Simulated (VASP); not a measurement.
# How precision settings and SCF solver change a VASP run on PbSe (Clausthalite), part 2 of 3

Aim: find what the precision settings and SCF solver change for PbSe (Clausthalite), and what they cost. The series runs use r2SCAN. The start is a cell from a database of measured crystal structures.

VASP 6.6.1; r2SCAN; plane waves and PAW (Pb_d, Se).

Still holding for the runs below: Spin-orbit coupling is off here; with elements this heavy it splits and shifts levels by tenths of an eV or more.

So far. Step 5 (Precision settings: PREC = Single): Against the first of the series the energy moves by -0.21 meV an atom and the pressure by +0.01 GPa, after 13 cycles in 24 s. Step 6 (Precision settings: PREC = Accurate): Against the first of the series the energy stays within 0.01 meV an atom; the pressure moves by +0.01 GPa, after 13 cycles in 27 s.

## (7) Precision settings: LREAL = Auto

File INCAR:

```
SYSTEM = PbSe
PREC = Accurate
ENCUT = 400
EDIFF = 1E-06
NELM = 100
ISMEAR = -1
SIGMA = 0.05
LREAL = Auto
ALGO = Normal
METAGGA = R2SCAN
LASPH = .TRUE.
NBANDS = 16
LORBIT = 11
LWAVE = .FALSE.
LCHARG = .FALSE.
KPAR = 2
ISIF = 2
```

File POSCAR:

```
PbSe
1.0
    0.0000000000      3.0606500000      3.0606500000
    3.0606500000      0.0000000000      3.0606500000
    3.0606500000      3.0606500000      0.0000000000
Pb Se
1 1
Direct
    0.0000000000      0.0000000000      0.0000000000
    0.5000000000      0.5000000000      0.5000000000
```

File KPOINTS:

```
Automatic mesh
0
Gamma
6 6 6
0 0 0
```

Potentials, in the order of the species: Pb_d and Se (PBE family, release 64).

Started as:

```console
> mpirun -np 2 vasp_std
```

Log:

```text
[banner, memory and clock lines left out]
running    2 mpi-ranks, on    1 nodes
[...]
|                                                                             |
|               ----> ADVICE to this user running VASP <----                  |
|                                                                             |
|     You have a (more or less) 'small supercell' and for smaller cells       |
|     it is recommended to use the reciprocal-space projection scheme!        |
|     The real-space optimization is not efficient for small cells and it     |
|     is also less accurate ...                                               |
|     Therefore, set LREAL=.FALSE. in the INCAR file.                         |
|                                                                             |

 [... a notice as in an earlier step ...]

 LDA part: xc-table for (None), standard interpolation
 POSCAR, INCAR and KPOINTS ok, starting setup
[...]
entering main loop
       N       E                     dE             d eps       ncg     rms          rms(c)
DAV:   1     0.806330071459E+02    0.80633E+02   -0.83130E+03   512   0.108E+03
DAV:   2    -0.662931438727E+02   -0.14693E+03   -0.14221E+03   544   0.301E+02
DAV:   3    -0.764757393953E+02   -0.10183E+02   -0.10155E+02   696   0.845E+01
DAV:   4    -0.766581760385E+02   -0.18244E+00   -0.18241E+00   616   0.140E+01
[...]
DAV:  11    -0.719318968488E+02   -0.74046E-04   -0.37895E-04   656   0.263E-01    0.411E-02
DAV:  12    -0.719318730476E+02    0.23801E-04   -0.68697E-05   680   0.130E-01    0.641E-03
DAV:  13    -0.719318731645E+02   -0.11691E-06   -0.70218E-06   680   0.345E-02
   1 F= -.71931873E+02 E0= -.71931835E+02  d E =-.762880E-04
```

Run time: 31 s. Hardware: 2 MPI ranks of AMD EPYC 7R43, shared host; peak memory 0.26 GiB.

Parts of OUTCAR (step 7):

```text
  Total        0.5038023      0.5038023      0.5038023     -0.0000000      0.0000000      0.0000000
  in kB       14.0766621     14.0766621     14.0766621     -0.0000000      0.0000000      0.0000000
  external PRESSURE =      14.0766621 kB  Pullay stress =       0.0000000 kB

 POSITION                                       TOTAL-FORCE (eV/Angst)
 -----------------------------------------------------------------------------------
      0.00000      0.00000      0.00000         0.000000     -0.000000     -0.000000
      3.06065      3.06065      3.06065        -0.000000      0.000000      0.000000
 -----------------------------------------------------------------------------------
    total drift:                               -0.000000      0.000000      0.000000

  FREE ENERGIE OF THE ION-ELECTRON SYSTEM (eV)
  ---------------------------------------------------
  free  energy   TOTEN  =       -71.9318731645 eV

  energy  without entropy=      -71.9317968765  energy(sigma->0) =      -71.93183502

[... 2 parts as in an earlier step ...]

[... 1 further part left out ...]
[key lines of the parts left out:]
E-fermi :   5.2108
```

Against PREC = Accurate, on which this run builds, the energy moves by +0.10 meV an atom and the pressure by -0.04 GPa, after 13 cycles in 31 s.

## (8) Precision settings: ADDGRID on

INCAR: that of step 7 with these lines changed.

```diff
@@ -7,3 +7,3 @@
 SIGMA = 0.05
-LREAL = Auto
+LREAL = .FALSE.
 ALGO = Normal
@@ -17 +17,2 @@
 ISIF = 2
+ADDGRID = .TRUE.
```

POSCAR is that of step 7.

KPOINTS is that of step 7.

Started as:

```console
> mpirun -np 2 vasp_std
```

Log:

```text
[... set-up lines as in an earlier step ...]
 entering main loop
       N       E                     dE             d eps       ncg     rms          rms(c)
DAV:   1     0.806325794675E+02    0.80633E+02   -0.83130E+03   512   0.108E+03
DAV:   2    -0.662937174713E+02   -0.14693E+03   -0.14221E+03   544   0.301E+02
DAV:   3    -0.764759064159E+02   -0.10182E+02   -0.10155E+02   696   0.845E+01
DAV:   4    -0.766583434802E+02   -0.18244E+00   -0.18241E+00   616   0.140E+01
[...]
DAV:  11    -0.719320859691E+02   -0.74089E-04   -0.37877E-04   656   0.263E-01    0.410E-02
DAV:  12    -0.719320621893E+02    0.23780E-04   -0.68638E-05   680   0.130E-01    0.641E-03
DAV:  13    -0.719320623034E+02   -0.11414E-06   -0.70175E-06   680   0.345E-02
   1 F= -.71932062E+02 E0= -.71932024E+02  d E =-.763909E-04
```

Elapsed: 29 s, on 2 MPI ranks; peak memory 0.39 GiB; 56 s of CPU time.

From OUTCAR (step 8):

```text
  Total        0.5165375      0.5165375      0.5165375      0.0000000      0.0000000      0.0000000
  in kB       14.4324950     14.4324950     14.4324950      0.0000000      0.0000000      0.0000000
  external PRESSURE =      14.4324950 kB  Pullay stress =       0.0000000 kB

 POSITION                                       TOTAL-FORCE (eV/Angst)
 -----------------------------------------------------------------------------------
      0.00000      0.00000      0.00000        -0.000000     -0.000000     -0.000000
      3.06065      3.06065      3.06065         0.000000      0.000000      0.000000
 -----------------------------------------------------------------------------------
    total drift:                               -0.000000      0.000000      0.000000

  FREE ENERGIE OF THE ION-ELECTRON SYSTEM (eV)
  ---------------------------------------------------
  free  energy   TOTEN  =       -71.9320623034 eV

  energy  without entropy=      -71.9319859125  energy(sigma->0) =      -71.93202411

[... 2 parts as in an earlier step ...]

[... 1 further part left out ...]
[key lines of the parts left out:]
E-fermi :   5.2108
```

Against PREC = Accurate, on which this run builds, the energy moves by +0.01 meV an atom while the pressure stays within 0.01 GPa, after 13 cycles in 29 s.

## (9) Precision settings: LASPH on

INCAR: that of step 8 with these lines changed.

```diff
@@ -17,2 +17 @@
 ISIF = 2
-ADDGRID = .TRUE.
```

POSCAR is that of step 8.

KPOINTS is that of step 8.

Started as:

```console
> mpirun -np 2 vasp_std
```

Log:

```text
[... set-up lines as in an earlier step ...]
 entering main loop
       N       E                     dE             d eps       ncg     rms          rms(c)
[... 13 cycles as in an earlier step ...]
   1 F= -.71932075E+02 E0= -.71932036E+02  d E =-.763949E-04
```

Wall time 26 s (2 MPI ranks); peak memory 0.25 GiB.

From OUTCAR (step 9):

```text
[... 6 parts as in an earlier step ...]

[... 1 further part left out ...]
[key lines of the parts left out:]
E-fermi :   5.2108
```

LASPH is on in all runs of this series, so this run repeats PREC = Accurate.

## (10) The precision settings series as a table

This step: convergence of r2SCAN results with the precision; plane waves and PAW (VASP 6.6.1).

Derived from the runs above.

Differences are taken from the run with PREC = Normal. Results of the series, by row:

```tsv
setting	status	energy less the reference (meV/atom)	pressure (GPa)	gap (eV)	SCF cycles	wall time (s)
PREC = Low	converged	-0.0272	1.435	0.5799	13	17
PREC = Medium	converged	0.05047	1.451	0.5795	13	17.2
PREC = Normal	converged	0	1.444	0.5795	13	18.4
PREC = Single	converged	-0.2395	1.44	0.5796	13	24
PREC = Accurate	converged	-0.03092	1.443	0.5795	13	27
LREAL = Auto	converged	0.06981	1.408	0.5797	13	31
ADDGRID = .TRUE.	converged	-0.02474	1.443	0.5795	13	29
LASPH = .TRUE.	converged	-0.03092	1.443	0.5795	13	26
```

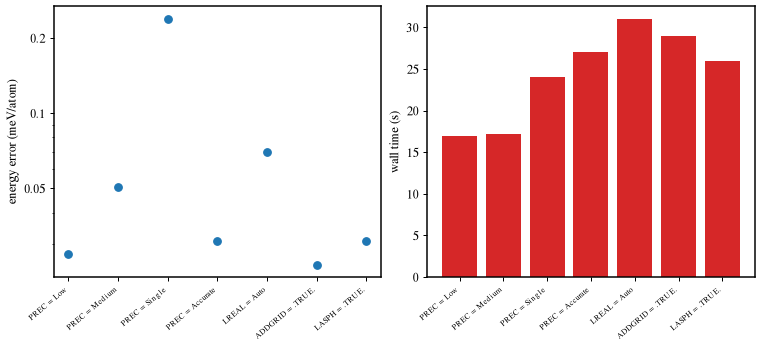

The energy error in size, against the reference run (errors under 0.01 are drawn at 0.01), and the wall time by setting.

## (11) SCF solver: ALGO = Normal

This step: r2SCAN; plane waves and PAW (Pb_d, Se) (VASP 6.6.1).

All solvers should reach one answer; they differ in cycles and robustness.

INCAR is that of step 9.

POSCAR is that of step 9.

KPOINTS is that of step 9.

Started as:

```console
> mpirun -np 2 vasp_std
```

Log:

```text
[... set-up lines as in an earlier step ...]
 entering main loop
       N       E                     dE             d eps       ncg     rms          rms(c)
[... 13 cycles as in an earlier step ...]
   1 F= -.71932075E+02 E0= -.71932036E+02  d E =-.763949E-04
```

Elapsed: 27 s, on 2 MPI ranks; peak memory 0.25 GiB; 52 s of CPU time.

OUTCAR, selected parts (step 11):

```text
   NELECT =      20.0000    total number of electrons

 E-fermi :   5.2108

 k-point     1 :       0.0000    0.0000    0.0000
  band No.  band energies     occupation
    ...
      6      -9.2348      2.00000
      7      -1.4348      2.00000
      8       2.8861      2.00000
      9       2.8861      2.00000
     10       2.8861      2.00000
     11       9.9569      0.00000
     12       9.9570      0.00000
     13       9.9570      0.00000
     14      11.8742      0.00000
     15      11.8742      0.00000
    ...

[... 11 parts as in an earlier step ...]

[... 10 further parts left out ...]
```

The series starts at -35.9660 eV an atom and 1.44 GPa, after 13 cycles in 27 s.

## (12) SCF solver: ALGO = Fast

INCAR: that of step 11 with these lines changed.

```diff
@@ -8,3 +8,3 @@
 LREAL = .FALSE.
-ALGO = Normal
+ALGO = Fast
 METAGGA = R2SCAN
```

POSCAR is that of step 11.

KPOINTS is that of step 11.

Started as:

```console
> mpirun -np 2 vasp_std
```

Log:

```text
[... set-up lines as in an earlier step ...]
 entering main loop
       N       E                     dE             d eps       ncg     rms          rms(c)
[... 5 cycles as in an earlier step ...]
RMM:   6    -0.719311788840E+02    0.47338E+01   -0.18132E+00   577   0.199E+01    0.219E+00
RMM:   7    -0.719148746880E+02    0.16304E-01   -0.27099E-01   660   0.512E+00    0.117E+00
RMM:   8    -0.719267156424E+02   -0.11841E-01   -0.47626E-02   663   0.252E+00    0.614E-01
RMM:   9    -0.719316818397E+02   -0.49662E-02   -0.17397E-02   616   0.153E+00    0.110E-01
[...]
RMM:  14    -0.719320765775E+02    0.14771E-05   -0.20347E-05   693   0.443E-02    0.877E-03
RMM:  15    -0.719320748234E+02    0.17540E-05   -0.49190E-06   524   0.204E-02    0.328E-03
RMM:  16    -0.719320744913E+02    0.33211E-06   -0.15463E-06   408   0.132E-02
   1 F= -.71932074E+02 E0= -.71932036E+02  d E =-.763101E-04
```

The job ended after 42 s (2 MPI ranks; peak memory 0.25 GiB).

OUTCAR, selected parts (step 12):

```text
  Total        0.5201180      0.5201180      0.5201180      0.0000000      0.0000000      0.0000000
  in kB       14.5325377     14.5325377     14.5325377      0.0000000      0.0000000      0.0000000
  external PRESSURE =      14.5325377 kB  Pullay stress =       0.0000000 kB

 POSITION                                       TOTAL-FORCE (eV/Angst)
 -----------------------------------------------------------------------------------
      0.00000      0.00000      0.00000         0.000000     -0.000000      0.000000
      3.06065      3.06065      3.06065        -0.000000      0.000000      0.000000
 -----------------------------------------------------------------------------------
    total drift:                               -0.000000      0.000000      0.000000

  FREE ENERGIE OF THE ION-ELECTRON SYSTEM (eV)
  ---------------------------------------------------
  free  energy   TOTEN  =       -71.9320744913 eV

  energy  without entropy=      -71.9319981812  energy(sigma->0) =      -71.93203634

[... 2 parts as in an earlier step ...]

[... 1 further part left out ...]
[key lines of the parts left out:]
E-fermi :   5.2107
```

Against the first of the series the energy stays within 0.01 meV an atom; the pressure moves by +0.01 GPa, after 16 cycles in 42 s.

## (13) SCF solver: ALGO = VeryFast

INCAR: that of step 12 with these lines changed.

```diff
@@ -8,3 +8,3 @@
 LREAL = .FALSE.
-ALGO = Fast
+ALGO = VeryFast
 METAGGA = R2SCAN
```

POSCAR is that of step 12.

KPOINTS is that of step 12.

Started as:

```console
> mpirun -np 2 vasp_std
```

Log:

```text
[... set-up lines as in an earlier step ...]
 entering main loop
       N       E                     dE             d eps       ncg     rms          rms(c)
RMM:   1     0.945781129081E+02    0.94578E+02   -0.63275E+03   256   0.915E+02
RMM:   2    -0.720697777659E+02   -0.16665E+03   -0.19940E+03   256   0.265E+02
RMM:   3    -0.673439780979E+02    0.47258E+01   -0.21072E+02   256   0.151E+02
RMM:   4    -0.749584649101E+02   -0.76145E+01   -0.59314E+01   256   0.887E+01
[...]
RMM:  20    -0.719320768599E+02   -0.84360E-05   -0.67790E-05   764   0.881E-02    0.882E-03
RMM:  21    -0.719320745923E+02    0.22676E-05   -0.11615E-05   664   0.451E-02    0.853E-03
RMM:  22    -0.719320743644E+02    0.22792E-06   -0.23428E-06   439   0.167E-02
   1 F= -.71932074E+02 E0= -.71932036E+02  d E =-.762787E-04
```

Wall time 52 s (2 MPI ranks); peak memory 0.23 GiB.

OUTCAR, selected parts (step 13):

```text
  Total        0.5249774      0.5249774      0.5249774     -0.0000000     -0.0000000     -0.0000000
  in kB       14.6683129     14.6683129     14.6683129     -0.0000000     -0.0000000     -0.0000000
  external PRESSURE =      14.6683129 kB  Pullay stress =       0.0000000 kB

  FREE ENERGIE OF THE ION-ELECTRON SYSTEM (eV)
  ---------------------------------------------------
  free  energy   TOTEN  =       -71.9320743644 eV

  energy  without entropy=      -71.9319980857  energy(sigma->0) =      -71.93203623

[... 3 parts as in an earlier step ...]

[... 1 further part left out ...]
[key lines of the parts left out:]
E-fermi :   5.2106
```

Against the first of the series the energy stays within 0.01 meV an atom; the pressure moves by +0.02 GPa, after 22 cycles in 52 s.

## (14) SCF solver: ALGO = All

INCAR: that of step 13 with these lines changed.

```diff
@@ -8,3 +8,3 @@
 LREAL = .FALSE.
-ALGO = VeryFast
+ALGO = All
 METAGGA = R2SCAN
```

POSCAR is that of step 13.

KPOINTS is that of step 13.

Started as:

```console
> mpirun -np 2 vasp_std
```

Log:

```text
[... set-up lines as in an earlier step ...]
 entering main loop
       N       E                     dE             d eps       ncg     rms           ort
DAV:   1     0.806325669203E+02    0.80633E+02   -0.87369E+03   256   0.124E+03
DAV:   2    -0.662937282517E+02   -0.14693E+03   -0.14221E+03   256   0.301E+02
DAV:   3    -0.764759172546E+02   -0.10182E+02   -0.10155E+02   256   0.845E+01
DAV:   4    -0.766583543167E+02   -0.18244E+00   -0.18241E+00   256   0.140E+01
DAV:   5    -0.766649351877E+02   -0.65809E-02   -0.65807E-02   256   0.234E+00
SDA:   6    -0.713487515470E+02    0.53162E+01   -0.65807E-02   256   0.367E+01   0.000E+00
 gam= 0.000 g(H,U,f)=  0.306E+01 0.610E+00 0.137E-03 ort(H,U,f) = 0.000E+00 0.000E+00 0.000E+00
 gam= 0.000 trial= 0.400  step=  0.2374 mean=  0.4000
CGA:   7    -0.717824169018E+02   -0.43367E+00   -0.43557E+00   256   0.548E+00  -0.484E-02
 gam= 0.149 g(H,U,f)=  0.396E+00 0.152E+00 0.409E-04 ort(H,U,f) =-0.309E+00 0.305E+00 0.937E-04
 gam= 0.149 trial= 0.384  step=  0.4652 mean=  0.3837
[...]
gam= 0.344 trial= 0.499  step=  0.6549 mean=  0.4988
CGA:  16    -0.719320727007E+02   -0.41082E-05   -0.41856E-05   256   0.410E-05  -0.978E-06
 gam= 0.327 g(H,U,f)=  0.368E-05 0.414E-06 0.203E-08 ort(H,U,f) =-0.135E-05 0.372E-06 0.144E-08
 gam= 0.327 trial= 0.514  step=  0.6312 mean=  0.5144
CGA:  17    -0.719320739121E+02   -0.12114E-05   -0.11928E-05   256   0.969E-06   0.328E-06
 gam= 0.236 g(H,U,f)=  0.842E-06 0.126E-06 0.670E-09 ort(H,U,f) = 0.809E-07 0.246E-06 0.144E-08
 gam= 0.236 trial= 0.526  step=  0.6108 mean=  0.5261
CGA:  18    -0.719320742383E+02   -0.32617E-06   -0.31957E-06   256   0.327E-06   0.149E-06
 gam= 0.337 g(H,U,f)=  0.292E-06 0.343E-07 0.163E-09 ort(H,U,f) = 0.677E-07 0.808E-07 0.499E-09
 gam= 0.337 trial= 0.535  step=  2.2376 mean=  0.5345
  continued last = 1.804  step=  0.9956 harm=  2.2376 4th-ord=  0.9956
  continued last = 1.203  step=  0.8572 harm=  2.2376 4th-ord=  0.8572
  continued last = 0.802  step=  0.8572 harm=  0.8532 4th-ord=  0.8208 spline=  0.8572
  steps along line     -0.53454E-04   0.53454E-04   0.53454E+00   0.18041E+01   0.12027E+01   0.80181E+00
  energies along line   0.20154E-10  -0.20154E-10  -0.17747E-06   0.46954E-07  -0.17157E-06  -0.20575E-06
 final diagonalization occupied
   1 F= -.71932074E+02 E0= -.71932036E+02  d E =-.762624E-04
```

It took 46 s on 2 MPI ranks; peak memory 0.26 GiB.

OUTCAR, selected parts (step 14):

```text
  Total        0.5233297      0.5233297      0.5233297     -0.0000000      0.0000000      0.0000000
  in kB       14.6222741     14.6222741     14.6222741     -0.0000000      0.0000000      0.0000000
  external PRESSURE =      14.6222741 kB  Pullay stress =       0.0000000 kB

 POSITION                                       TOTAL-FORCE (eV/Angst)
 -----------------------------------------------------------------------------------
      0.00000      0.00000      0.00000         0.000000      0.000000     -0.000000
      3.06065      3.06065      3.06065         0.000000      0.000000      0.000000
 -----------------------------------------------------------------------------------
    total drift:                                0.000000      0.000000      0.000000

  FREE ENERGIE OF THE ION-ELECTRON SYSTEM (eV)
  ---------------------------------------------------
  free  energy   TOTEN  =       -71.9320742383 eV

  energy  without entropy=      -71.9319979759  energy(sigma->0) =      -71.93203611

[... 2 parts as in an earlier step ...]

[... 1 further part left out ...]
[key lines of the parts left out:]
E-fermi :   5.2109
```

Against the first of the series the energy stays within 0.01 meV an atom; the pressure moves by +0.02 GPa, after 18 cycles in 46 s.

## (15) SCF solver: ALGO = Damped

INCAR: that of step 14 with these lines changed.

```diff
@@ -8,3 +8,3 @@
 LREAL = .FALSE.
-ALGO = All
+ALGO = Damped
 METAGGA = R2SCAN
```

POSCAR is that of step 14.

KPOINTS is that of step 14.

Started as:

```console
> mpirun -np 2 vasp_std
```

Log:

```text
[... set-up lines as in an earlier step ...]
 entering main loop
       N       E                     dE             d eps       ncg     rms           ort
DAV:   1     0.165425985264E+03    0.16543E+03   -0.77962E+03   256   0.124E+03
DAV:   2    -0.948607307499E+01   -0.17491E+03   -0.16927E+03   256   0.354E+02
DAV:   3    -0.604023041234E+02   -0.50916E+02   -0.49749E+02   256   0.214E+02
DAV:   4    -0.743521385968E+02   -0.13950E+02   -0.13860E+02   256   0.113E+02
[...]
DMP:  19    -0.719320706127E+02   -0.22704E-05   -0.61923E-05   256   0.148E-04   0.178E-05
DMP:  20    -0.719320736034E+02   -0.29907E-05   -0.67689E-06   256   0.128E-05   0.108E-05
DMP:  21    -0.719320735783E+02    0.25100E-07   -0.73527E-06   256   0.222E-05  -0.988E-06
 final diagonalization occupied
   1 F= -.71932074E+02 E0= -.71932035E+02  d E =-.762691E-04
```

It took 39 s on 2 MPI ranks; peak memory 0.26 GiB; 76 s of CPU time.

OUTCAR, selected parts (step 15):

```text
  Total        0.5102884      0.5102884      0.5102884      0.0000000      0.0000000      0.0000000
  in kB       14.2578919     14.2578919     14.2578919      0.0000000      0.0000000      0.0000000
  external PRESSURE =      14.2578919 kB  Pullay stress =       0.0000000 kB

 POSITION                                       TOTAL-FORCE (eV/Angst)
 -----------------------------------------------------------------------------------
      0.00000      0.00000      0.00000         0.000000     -0.000000      0.000000
      3.06065      3.06065      3.06065        -0.000000      0.000000     -0.000000
 -----------------------------------------------------------------------------------
    total drift:                                0.000000      0.000000      0.000000

  FREE ENERGIE OF THE ION-ELECTRON SYSTEM (eV)
  ---------------------------------------------------
  free  energy   TOTEN  =       -71.9320735783 eV

  energy  without entropy=      -71.9319973092  energy(sigma->0) =      -71.93203544

[... 2 parts as in an earlier step ...]

[... 1 further part left out ...]
[key lines of the parts left out:]
E-fermi :   5.2110
```

Against the first of the series the energy stays within 0.01 meV an atom; the pressure moves by -0.02 GPa, after 21 cycles in 39 s.

(Part 2 of 3 ends here.)

[Lines on the potential files, build, host, timing and source positions are cut from VASP's logs without a mark.]

[Logs are printed without paths, hosts, clocks, repeated set-up lines and the standing remarks that a program may print on its own settings, such as how far it seeks lower states.]

[Hosts, paths, dates, database ids (printed as entryN), source tags and the programs' standing remarks are cut or masked in the printed files.]

[A measured line is paired with the nearest computed mode of its activity, which favours agreement.]

[In band tables of VASP the shares of atoms and orbitals are scaled to a sum of 1 inside the atoms' spheres.]
